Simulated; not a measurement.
## InP: single-point calculation

The run: single-point calculation of InP (F-43m, 2 atoms in the cell). Method and program: DFT PBE, scalar-relativistic, plane waves, PAW, no spin polarisation.

The structure derives from a Materials Project entry. It belongs to a series of runs on one base structure; here: band edges sought over the zone. Figures and captions count atoms from 1; the log counts them from 0 in places.

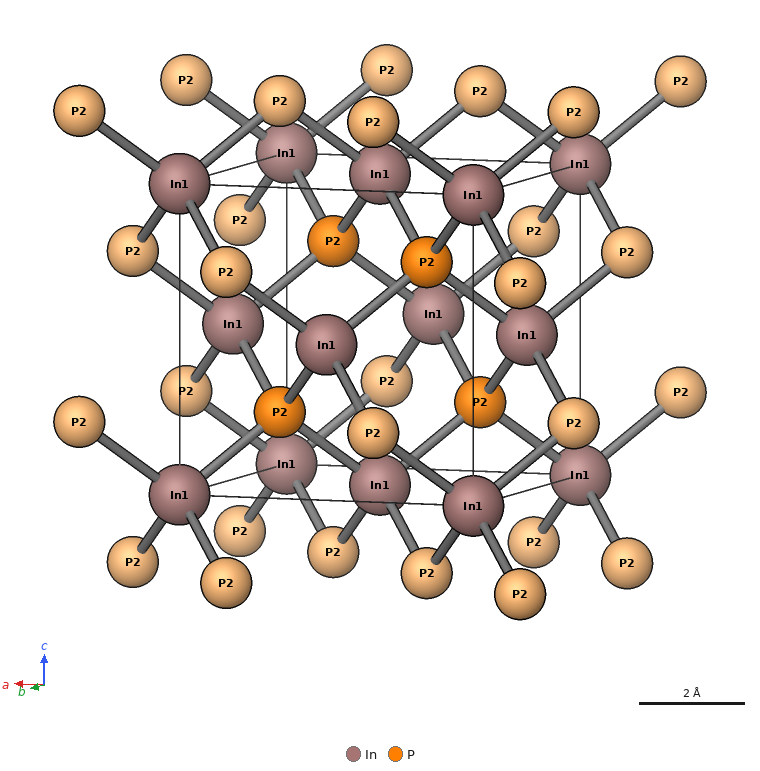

The structure as given in the input (ball-and-stick view of the cell 4 times as large as that of the calculation, set on its symmetry axes, seen at an oblique angle; neighbours outside the cell are drawn fainter; atoms are numbered from 1 in the order of the input). Near neighbours in the crystal (not all of them lie inside the picture): In has 4 P at 2.58 Å; P has 4 In at 2.58 Å.

Summary

| quantity | value |
| --- | --- |
| outcome | converged |
| space group (tolerance 0.01 Å) | F-43m (216) |
| electrons treated | 18 |
| free energy | −6354.0083 eV |
| Fermi energy | 6.597 eV |
| gap on the k-point mesh | 0.44 eV |
| gap on the band path | 0.44 eV |
| pressure | −0.01 GPa |
| largest force (length of the vector) | under 0.001 eV/Å |
| hardware | 8 threads of Intel Xeon (Sapphire Rapids), 32 GiB of memory available, shared host |
| wall time | 0.83 s (CPU time 4.2 s) |
| peak memory | 0.47 GiB |

Input
```yaml
crystal:
  lattice:
    - [0.0, 2.9798940185, 2.9798940185]
    - [2.9798940185, 0.0, 2.9798940185]
    - [2.9798940185, 2.9798940185, 0.0]
  atoms:
    - { symbol: In, position: [0.0, 0.0, 0.0] }
    - { symbol: P, position: [0.75, 0.75, 0.75] }
basis:
  ecutwfc: 420
  xc_grid: 2
kpoints:
  mp_grid: { grid: [10, 10, 10] }
  band_path: { path: [VBM, CBM], npoints: 2 }
hamiltonian:
  xc: pbe
scf:
  occupations: { method: gaussian, width: 0.02 }
output:
  forces: true
  stress: true
  eigenvalues: true
```

Launched with:
```bash
dft run input.yaml --threads 8 --pin off --max-ram 20480MiB --backend cpu --events-out ev --progress --plain --runs-dir out
```

The program's output
```
Engine: dft, x86_64-unknown-linux-gnu
Pseudopotentials: kind: paw
Pseudopotential: In, paw, valence charge 13, recommended cutoff 420 eV (normal), In.paw
Pseudopotential: P, paw, valence charge 5, recommended cutoff 420 eV (normal), P.paw
Functional definition: PBE
  parameter kappa = 0.804
  parameter beta = 0.06672455060314922
  exchange = pbe_x(kappa = kappa, mu = beta*pi^2/3)
  correlation = pbe_c(beta = beta)
Crystal: 2 atoms, lattice volume = 52.922 Å³
Basis set: ecut = 420 eV, 1037 PW (Γ), exchange–correlation on 60×60×60 points (8 copies of the dense FFT grid, shifted against one another)
Bands: 13, of which v1, the nominal top of the filled ones, is band 9 counted from 1 (8 counted from 0)
Symmetry: 24 space group operations
Space group: F-43m (ITA 216), of the structure as read, at distance tolerance 3.8e-5 Å
k-points: 47 of 1000 (time reversal used)
Non-local potential: In, projectors of the file, l = 0: 2, l = 1: 2, l = 2: 2, l = 3: 2
Non-local potential: P, projectors of the file, l = 0: 2, l = 1: 2, l = 2: 2
PAW form: soft (Blöchl's): semilocal exchange-correlation on the pseudo side does not see the compensation charge
PAW one-centre angular grid: In, 590 points (default); XC on 64 Gauss nodes
PAW one-centre angular grid: P, 110 points (default); XC on 64 Gauss nodes
Initial density: superposition of atomic densities (neutral atoms: chi_scale 0, normalization atom), corrected by the library's trained network
Initial wavefunctions: pseudopotential atomic-orbital guess
Functional: x = pbe(κ = 0.804, μ = 0.2195149727645171), c = pbe(β = 0.06672455060314922)
SCF iter   1: F=—  HF=-6354.010581 eV  |F-HF|=—  |Δ(HF+E_count)|=         —  Δρ=1.96e-3  dr2=4.54e-3  ethr=1.77e-3  ⟨swp⟩=6.7  Hψ=4202  notcnv=0
preconditioner: auto → none  [insulator: Δε(μ)=0.426 eV  Ē_g=14.544 eV  σ=0.020 eV  W_gap=1.00  n_scr=14 (ndim 8)  ℏωp=21.7 eV  f_vac=0.030  D(μ)=0.00/eV (n_scr^D=0)  ε∞_Penn≈3.2]
SCF iter   2: F=—  HF=-6354.008448 eV  |F-HF|=—  |Δ(HF+E_count)|=   2.13e-3  Δρ=1.14e-3  dr2=7.22e-4  ethr=2.52e-5  ⟨swp⟩=3.0  Hψ=1747  notcnv=0
SCF iter   3: F=—  HF=-6354.008280 eV  |F-HF|=—  |Δ(HF+E_count)|=   1.67e-4  Δρ=3.45e-4  dr2=7.02e-5  ethr=4.01e-6  ⟨swp⟩=2.0  Hψ=1073  notcnv=0
SCF iter   4: F=—  HF=-6354.008339 eV  |F-HF|=—  |Δ(HF+E_count)|=   5.83e-5  Δρ=1.02e-4  dr2=4.67e-6  ethr=3.90e-7  ⟨swp⟩=3.0  Hψ=1215  notcnv=0
SCF iter   5: F=—  HF=-6354.008344 eV  |F-HF|=—  |Δ(HF+E_count)|=   5.41e-6  Δρ=7.28e-5  dr2=2.36e-6  ethr=2.60e-8  ⟨swp⟩=2.0  Hψ=1035  notcnv=0
SCF iter   6: F=-6354.008343 eV  HF=-6354.008343 eV  |F-HF|=6.57e-9  |Δ(HF+E_count)|=   6.67e-7  Δρ=7.87e-6  dr2=2.52e-8  ethr=5.56e-10  ⟨swp⟩=5.0  Hψ=3433  notcnv=0
SCF 1 converged in 6 iterations: F = -6354.008343 eV  dr2 = 2.52e-8
  greatest PAW one-centre occupation: 0.981 electrons in one spin orbital (limit 2), on the In atom at site 0 (counted from 0), in its partial waves of l = 2
```

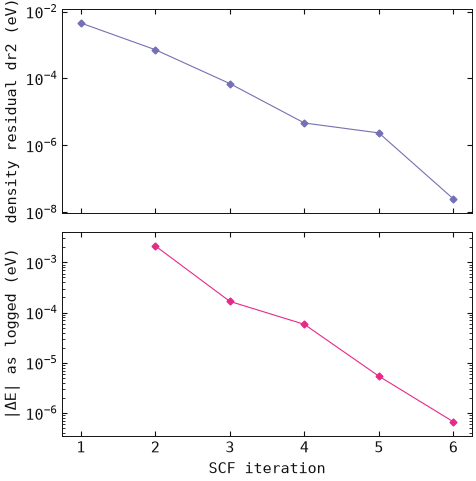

Convergence of the self-consistent field: density residual dr2 and size of the energy change against the SCF iteration. The residual falls at every step.

```
NSCF: frozen V_eff on 16 k-points
NSCF: frozen V_eff on 16 k-points
NSCF: frozen V_eff on 14 k-points
NSCF: frozen V_eff on 2 k-points
NSCF: frozen V_eff on 2 k-points
NSCF: frozen V_eff on 2 k-points
NSCF: frozen V_eff on 2 k-points
NSCF: frozen V_eff on 2 k-points
NSCF: frozen V_eff on 2 k-points
NSCF: frozen V_eff on 3 k-points
SCF converged after 6 iterations
Free energy (F): -6354.008343 eV
Harris-Foulkes:  -6354.008343 eV  (|F-HF|=6.57e-9)
Internal energy: -6354.008343 eV  (E = F + TS)
E sigma→0 (E₀):  -6354.008343 eV
Fermi energy:    6.597092 eV
--- Per-component energies (eV) ---
  E_band       = -61.214635
  E_kinetic    = 312.189162
  E_local      = -1428.378231  (includes V_loc(G=0)·N_el)
  E_nonlocal   = 401.286476
  E_hartree    = 562.494277
  E_xc         = -275.998868
  E_vxc        = -159.060721  (∫ρ·V_xc dr)
  E_paw        = -4725.127074  (= ΣΔE_a)
  E_vpaw       = -312.244662  (= ΣTr[D̂ρ^β])
  E_aug_tail   = 0.000028  (compensation charges beyond the density's cutoff)
  E_ewald      = -1200.474115
  E_smearing   = -0.000000  (= −TS)
  E_closure    = -0.000000  (closes the sum)
  Σ components = -6354.008343   (vs F -6354.008343, Δ=0.00e0)
--- Forces (eV/Å), atoms counted from 1 ---
  atom   1  In    -0.00000000     0.00000000    -0.00000000
  atom   2  P      0.00000000    -0.00000000     0.00000000
  max |Σ_I F_I| component: 7.40e-17 eV/Å
--- Stress (GPa, compression-positive) ---
       -0.011362       0.000000       0.000000
        0.000000      -0.011362       0.000000
       -0.000000       0.000000      -0.011362
  P = ⅓ Tr σ = -0.0114 GPa (-0.114 kbar)
--- Band table (eV; the first three rows and the last of 47) ---
  k-point 0: bands = ["-7.7185", "-7.7185", "-7.7185", "-7.5898", "-7.5898", "-4.8095", "6.3757", "6.3757", "6.3757", "6.8175", "10.4630", "10.4630", "10.4630"]
  k-point 1: bands = ["-7.7283", "-7.7143", "-7.7143", "-7.5898", "-7.5898", "-4.7036", "5.1889", "6.2622", "6.2622", "7.6721", "10.5066", "10.6378", "10.6378"]
  k-point 2: bands = ["-7.7536", "-7.7043", "-7.7043", "-7.5888", "-7.5888", "-4.3997", "3.7319", "6.0024", "6.0024", "8.0481", "10.9931", "10.9931", "11.0554"]
  k-point 46: bands = ["-7.8483", "-7.6640", "-7.6370", "-7.6092", "-7.5746", "-2.5914", "0.9631", "3.6805", "3.7282", "10.1658", "10.2619", "12.3904", "12.9078"]
```

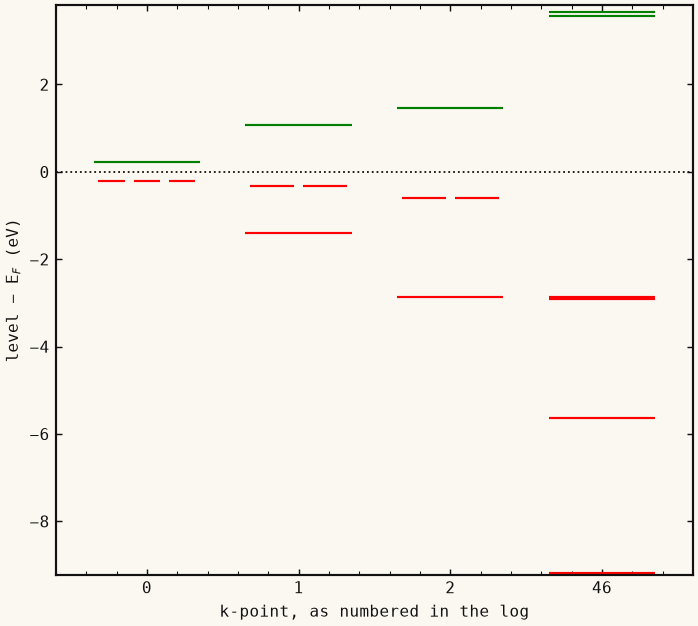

Kohn–Sham levels near the Fermi level (dotted) at the few k-points that the log prints; levels within 0.02 eV of each other stand side by side. Among these points the highest filled and lowest empty levels are 0.44 eV apart, which is the gap on the mesh.
